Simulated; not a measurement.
# Run report: TaRu, single-point calculation

The run: single-point calculation of TaRu (P4/mmm, 2 atoms in the cell). Method and program: DFT PBE, scalar-relativistic, plane waves, PAW, no spin polarisation.

The structure derives from an entry of the Crystallography Open Database. It belongs to a series of runs on one base structure; here: bands on a fine mesh, Fermi surface. Figures and captions count atoms from 1; the log counts them from 0 in places.

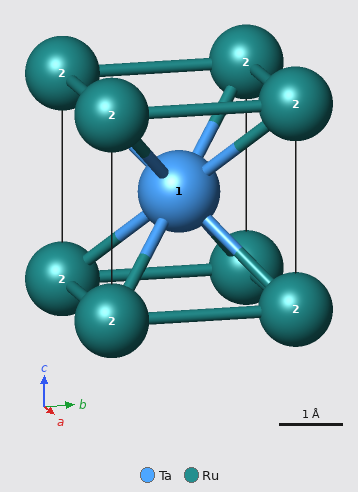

Figure 1. The structure as given in the input (ball-and-stick view of the cell of the calculation, seen slightly off an axis; atoms are numbered from 1 in the order of the input). An atom can appear more than once, as a periodic image.

Input
```yaml
crystal:
  lattice:
    - [3.0529993009, 0.0, 0.0]
    - [0.0, 3.0529993009, 0.0]
    - [0.0, 0.0, 3.3889992239]
  atoms:
    - { symbol: Ta, position: [0.5, 0.5, 0.5] }
    - { symbol: Ru, position: [0.0, 0.0, 0.0] }
basis:
  ecutwfc: 420
  ecutrho_ratio: 4
kpoints:
  mp_grid: { grid: [12, 12, 10] }
hamiltonian:
  xc: pbe
scf:
  occupations: { method: gaussian, width: 0.05 }
output:
  forces: true
  stress: true
  eigenvalues: true
  eigenstates:
    nscf_kmesh: { grid: [20, 20, 18] }
    de_dk: true
    e_range: [-2.5, 2.5]
  write_density: true
  write_potential: true
  elf: true
  volumetric_format: npy
```

Launch command:
```bash
dft run input.yaml --threads 4 --pin off --max-ram 9216MiB --backend cpu --events-out ev --progress --plain --runs-dir out
```

What the program printed
```
Engine: dft, aarch64-unknown-linux-gnu
Pseudopotentials: kind: paw
Pseudopotential: Ta, paw, valence charge 13, recommended cutoff 420 eV (normal), Ta.paw
Pseudopotential: Ru, paw, valence charge 16, recommended cutoff 420 eV (normal), Ru.paw
Functional definition: PBE
  parameter kappa = 0.804
  parameter beta = 0.06672455060314922
  exchange = pbe_x(kappa = kappa, mu = beta*pi^2/3)
  correlation = pbe_c(beta = beta)
Crystal: 2 atoms, lattice volume = 31.588 Å³
Basis set: ecut = 420 eV, 643 PW (Γ), exchange–correlation on 48×48×48 points (8 copies of the dense FFT grid, shifted against one another)
Bands: 19, of which v1, the nominal top of the filled ones, is band 15 counted from 1 (14 counted from 0)
Symmetry: 16 space group operations
Space group: P4/mmm (ITA 123), of the structure as read, at distance tolerance 3.2e-5 Å
k-points: 168 of 1440
Non-local potential: Ta, projectors of the file, l = 0: 3, l = 1: 2, l = 2: 2, l = 3: 1
Non-local potential: Ru, projectors of the file, l = 0: 3, l = 1: 2, l = 2: 2, l = 3: 1
PAW form: soft (Blöchl's): semilocal exchange-correlation on the pseudo side does not see the compensation charge
PAW one-centre angular grid: Ta, 590 points (default); XC on 64 Gauss nodes
PAW one-centre angular grid: Ru, 590 points (default); XC on 64 Gauss nodes
Initial density: superposition of atomic densities (neutral atoms: chi_scale 0, normalization atom), corrected by the library's trained network
Initial wavefunctions: pseudopotential atomic-orbital guess
Functional: x = pbe(κ = 0.804, μ = 0.2195149727645171), c = pbe(β = 0.06672455060314922)
SCF iter   1: F=—  HF=-15811.548562 eV  |F-HF|=—  |Δ(HF+E_count)|=         —  Δρ=5.17e-3  dr2=9.78e-3  ethr=1.77e-3  ⟨swp⟩=5.5  Hψ=13606  notcnv=0
preconditioner: auto → none  [metal: Δε(μ)=0.015 eV  Ē_g=5.578 eV  σ=0.050 eV  W_gap=0.16  n_scr=6 (ndim 8)  ℏωp=23.8 eV  f_vac=0.000  D(μ)=2.13/eV (n_scr^D=26)  sad-step TF]
SCF iter   2: F=—  HF=-15811.549252 eV  |F-HF|=—  |Δ(HF+E_count)|=   6.90e-4  Δρ=3.61e-3  dr2=6.39e-3  ethr=3.37e-5  ⟨swp⟩=2.2  Hψ=6348  notcnv=0
SCF iter   3: F=—  HF=-15811.548484 eV  |F-HF|=—  |Δ(HF+E_count)|=   7.69e-4  Δρ=7.78e-4  dr2=9.08e-5  ethr=2.20e-5  ⟨swp⟩=1.5  Hψ=3263  notcnv=0
SCF iter   4: F=—  HF=-15811.548480 eV  |F-HF|=—  |Δ(HF+E_count)|=   3.84e-6  Δρ=3.72e-4  dr2=5.08e-5  ethr=3.13e-7  ⟨swp⟩=2.0  Hψ=5574  notcnv=0
SCF iter   5: F=—  HF=-15811.548472 eV  |F-HF|=—  |Δ(HF+E_count)|=   8.05e-6  Δρ=4.12e-5  dr2=1.70e-7  ethr=1.75e-7  ⟨swp⟩=2.5  Hψ=4656  notcnv=0
SCF iter   6: F=—  HF=-15811.548474 eV  |F-HF|=—  |Δ(HF+E_count)|=   2.00e-6  Δρ=8.67e-6  dr2=2.16e-8  ethr=5.85e-10  ⟨swp⟩=2.2  Hψ=5504  notcnv=0
SCF iter   7: F=—  HF=-15811.548474 eV  |F-HF|=—  |Δ(HF+E_count)|=   3.19e-9  Δρ=1.93e-6  dr2=7.27e-10  ethr=7.46e-11  ⟨swp⟩=2.0  Hψ=4255  notcnv=0
SCF iter   8: F=-15811.548474 eV  HF=-15811.548474 eV  |F-HF|=3.64e-12  |Δ(HF+E_count)|=  1.82e-12  Δρ=3.81e-7  dr2=9.66e-12  ethr=1.00e-12  ⟨swp⟩=5.6  Hψ=17116  notcnv=0
the search or the solves at the SCF's close seem to have found levels that the self-consistency loop had missed (the run counts 1). By its estimate they hold under 1e-12 electrons; where the run keeps them, the occupations were computed again with them
SCF 1 converged in 8 iterations: F = -15811.548474 eV  dr2 = 9.66e-12
  greatest PAW one-centre occupation: 0.999 electrons in one spin orbital (limit 2), on the Ta atom at site 0 (counted from 0), in its partial waves of l = 0
```

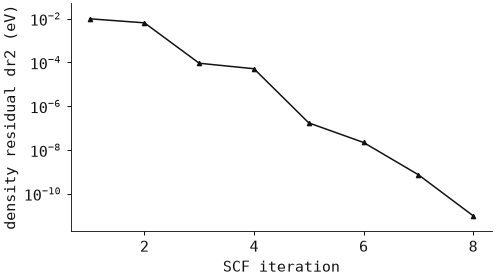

Figure 2. Convergence of the self-consistent field: density residual dr2 against the SCF iteration. The residual falls at every step.

```
NSCF: frozen V_eff on 660 k-points
SCF converged after 8 iterations
Free energy (F): -15811.548474 eV
Harris-Foulkes:  -15811.548474 eV  (|F-HF|=3.64e-12)
Internal energy: -15811.545444 eV  (E = F + TS)
E sigma→0 (E₀):  -15811.546959 eV
Entropy (-TS):   -0.003030 eV (-1.515 meV/atom)
Fermi energy:    21.470170 eV
--- Per-component energies (eV) ---
  E_band       = -170.883560
  E_kinetic    = 880.798798
  E_local      = -1923.887452  (includes V_loc(G=0)·N_el)
  E_nonlocal   = 357.451340
  E_hartree    = 646.721390
  E_xc         = -409.492742
  E_vxc        = -443.884105  (∫ρ·V_xc dr)
  E_paw        = -11857.421814  (= ΣΔE_a)
  E_vpaw       = -334.804872  (= ΣTr[D̂ρ^β])
  E_aug_tail   = -0.000023  (compensation charges beyond the density's cutoff)
  E_ewald      = -3505.714941
  E_smearing   = -0.003030  (= −TS)
  E_closure    = -0.000000  (closes the sum)
  Σ components = -15811.548474   (vs F -15811.548474, Δ=0.00e0)
--- Forces (eV/Å), atoms counted from 1 ---
  atom   1  Ta     0.00000000     0.00000000     0.00000000
  atom   2  Ru     0.00000000     0.00000000     0.00000000
  max |Σ_I F_I| component: 9.47e-30 eV/Å
--- Stress (GPa, compression-positive) ---
        2.805542       0.000000       0.000000
        0.000000       2.805542       0.000000
        0.000000       0.000000       3.937889
  P = ⅓ Tr σ = 3.1830 GPa (31.830 kbar)
--- Band table (eV; the first three rows and the last of 168) ---
  k-point 0: bands = ["-51.4722", "-46.9433", "-21.4627", "-21.4379", "-21.4379", "-13.3719", "-13.2351", "-13.2351", "12.7951", "15.6107", "15.8208", "19.0979", "19.0979", "19.9406", "21.9010", "23.2528", "25.7834", "25.8903", "25.8903"]
  k-point 1: bands = ["-51.4717", "-46.9432", "-21.4659", "-21.4368", "-21.4368", "-13.3911", "-13.2362", "-13.2362", "12.9884", "15.7429", "15.9170", "19.1271", "19.1271", "19.9935", "21.6707", "23.2242", "25.3581", "25.3581", "25.6699"]
  k-point 2: bands = ["-51.4704", "-46.9430", "-21.4743", "-21.4340", "-21.4340", "-13.4411", "-13.2390", "-13.2390", "13.5439", "16.0955", "16.2005", "19.2184", "19.2184", "20.1407", "21.0575", "23.0676", "24.3101", "24.3101", "25.3682"]
  k-point 167: bands = ["-51.4435", "-46.8979", "-21.5709", "-21.5709", "-21.4691", "-13.6419", "-13.6419", "-13.4781", "17.5955", "18.0374", "18.0374", "18.2509", "18.8933", "18.8933", "21.1316", "21.7617", "25.2200", "26.6066", "29.0715"]
--- Fermi surface from the table of eigenstates, both spin states counted (twice the sheets' area in a run without spin) ---
  How far the three rows differ hints at the mesh's error and does not bound it.
  reading                E - E_F (eV)   area (Å⁻²)  resistivity times mean free path along x, y, z (Ω·m²), under one mean free path over the surface
  by tetrahedra                0.0095       51.245  6.6522e-16  6.6522e-16  4.9451e-16
  by the states' slopes  not read: the table lacks a row of a band that the level cuts (widen output.eigenstates.e_range, raise output.eigenstates.top_band)
  on every second point        0.0128       50.215  6.9064e-16  6.9064e-16  4.9219e-16
```

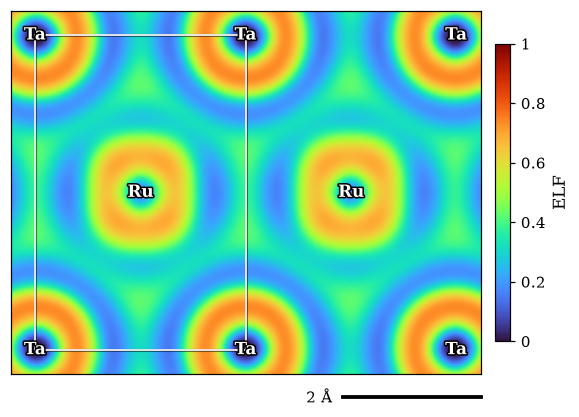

Figure 3. Electron localisation function on the (101̄) plane of the conventional cell. Atoms in the plane: Ta and Ru. Ta–Ru (2.74 Å): the ELF is about 0.30 at the midpoint (no shared electron pair). Ta–Ta (3.05 Å): the ELF is about 0.30 at the midpoint (no localised pair between them). Ru–Ru (3.05 Å): the ELF is about 0.40 at the midpoint (no localised pair between them). The strong features right at Ta and Ru lie inside the PAW spheres (semicore, d or f shells) and say nothing about bonding. Core electrons are frozen (PAW), so the fields are smoothed inside the atomic spheres.

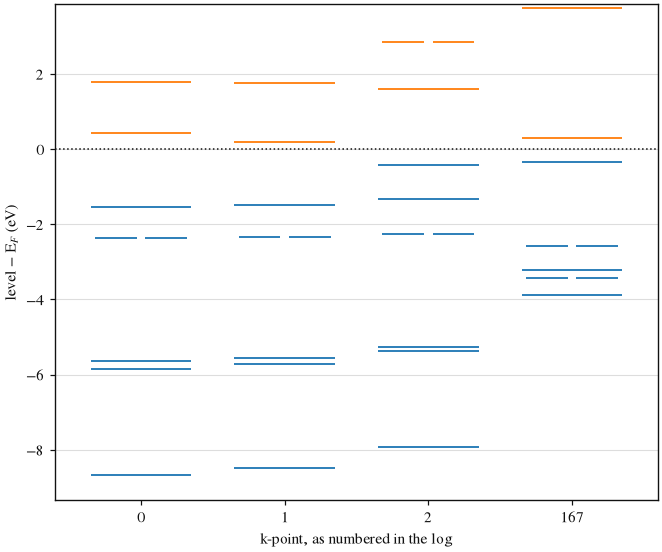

Figure 4. Kohn–Sham levels near the Fermi level (dotted) at the few k-points that the log prints; levels within 0.02 eV of each other stand side by side. The system is metallic on the full mesh.

Summary

| quantity | value |
| --- | --- |
| outcome | converged |
| space group (tolerance 0.01 Å) | P4/mmm (123) |
| electrons treated | 29 |
| free energy | −15811.5485 eV |
| Fermi energy | 21.470 eV |
| gap on the k-point mesh | none (metallic) |
| pressure | 3.18 GPa |
| largest force (length of the vector) | under 0.001 eV/Å |
| hardware | 4 threads of Arm Neoverse V1, 24 GiB of memory available, shared host |
| wall time | 5.6 s (CPU time 21 s) |
| peak memory | 0.53 GiB |

Remarks

Spin–orbit coupling is left out, which matters for Ta.
